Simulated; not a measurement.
**Tl (P6_3/mmc): comparison of functionals at one structure, by script**

The task is a comparison of functionals at one structure, for Tl (P6_3/mmc).

All numbers are computed with an electronic-structure code, driven from Python. The levels of theory stand in the script.

## 1. The structure

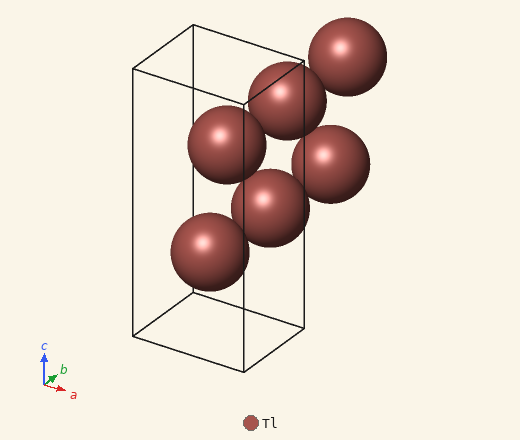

The structure that the script starts from, seen slightly off an axis (thallium brown). 1×3×1 cells are drawn. Atoms on cell faces are repeated.

The script holds or builds the structure itself.

## 2. The code

The input, run_xc.py:

```python
"""One structure of Tl under several functionals."""

import dft as az
import pandas as pd

tl = (
    az.Lattice.of([3.456, 0.0, 0.0], [-1.728, 2.992984, 0.0], [0.0, 0.0, 5.525])
    .atom("Tl", [1 / 3, 2 / 3, 0.25])
    .atom("Tl", [2 / 3, 1 / 3, 0.75])
)

model = tl.calculation()
model = model.occupations(az.OccupationsMethod.COLD)
model = model.kpoints(length=12).scf(tolerance=1e-09, algorithm="density_mixing")
model = model.basis(56 * az.Ry, density_ratio=6).accuracy("low")
model = model.stress()

rows = []
for value in ["blyp", "pbe", "lda", "pbesol", "r2scan"]:
    data = model.functional(value).run().report
    rows.append((value, data["free_energy_ev"] / len(data["lattice"]["sites"]), data["n_iterations"], sum(data["stress_gpa"][i][i] for i in range(3)) / 3, data["n_kpoints"]))

table = pd.DataFrame(rows, columns=["functional", "F/atom (eV)", "iterations", "P (GPa)", "k-points"])
print(table.round(5).to_string(index=False))
```

## 3. The run

On the command line:

```
> python run_xc.py
```

Output:

```text
DeckWarning: output.stress: scf.convergence.dr2_threshold = 1e-9 eV is looser than the 2e-10 eV advised for a printed stress (1e-10 eV for each atom of the cell: 2). What an SCF threshold leaves in a stress goes as its square root, and in the free energy as the threshold itself, and one threshold admits the most on a small cell: of the crystals measured, under no hybrid functional and no lock of the moments, on runs that ended without the residual-converged pass, on stresses that held no estimate of that error, the worst erred by over 100 MPa in a component at 1e-7 eV an atom and by under 5 at 1e-10. Set scf.convergence.dr2_threshold to 2e-10 eV or tighter. The threshold is an SCF's pass [...]
functional  F/atom (eV)  iterations  P (GPa)  k-points
      blyp -11471.89017           7  8.60373         8
       pbe -11444.07404           7  5.08524         8
       lda -11146.53632           7  0.01182         8
    pbesol -11295.62335           7  1.88346         8
    r2scan -11458.52689           7  3.76005         8
```

(Warnings from the package without file and line, shortened.)

Wall time 11 s (1 thread of AMD EPYC 7R43 (Zen 3), shared host); peak memory 0.67 GiB.

Lines on the test bed's own set-up are left out of the output.

## 4. The runs side by side

The 5 runs, in the order started:

```tsv
run	functional	energy (eV/atom)	pressure (GPa)	SCF cycles	CPU time (s)
1	blyp	-11471.8902	8.60	7	1.5
2	pbe	-11444.0740	5.09	7	1.3
3	lda	-11146.5363	0.01	7	1.3
4	pbesol	-11295.6234	1.88	7	1.4
5	r2scan	-11458.5269	3.76	7	3.9
```

Energies are free energies F = E - TS of the smeared occupations. Totals under unlike functionals or potentials can't be compared directly.

## 5. Results

```
             quantity                        value
        runs compared                            5
pressure at this cell  0.0 (lda) to 8.6 GPa (blyp)
```

From lowest to highest: LDA (0.0 GPa), PBEsol (1.9 GPa), r2SCAN (3.8 GPa), PBE (5.1 GPa) and BLYP (8.6 GPa). At a fixed cell a lower pressure usually means a smaller equilibrium volume, so LDA prefers the smallest cell and BLYP the largest. For a metal this mesh is coarse. Pressure is positive in compression. Spin-orbit coupling, which matters for elements this heavy, is left out. Total energies of different functionals can't be compared; pressures, moments and gaps at this one structure can.
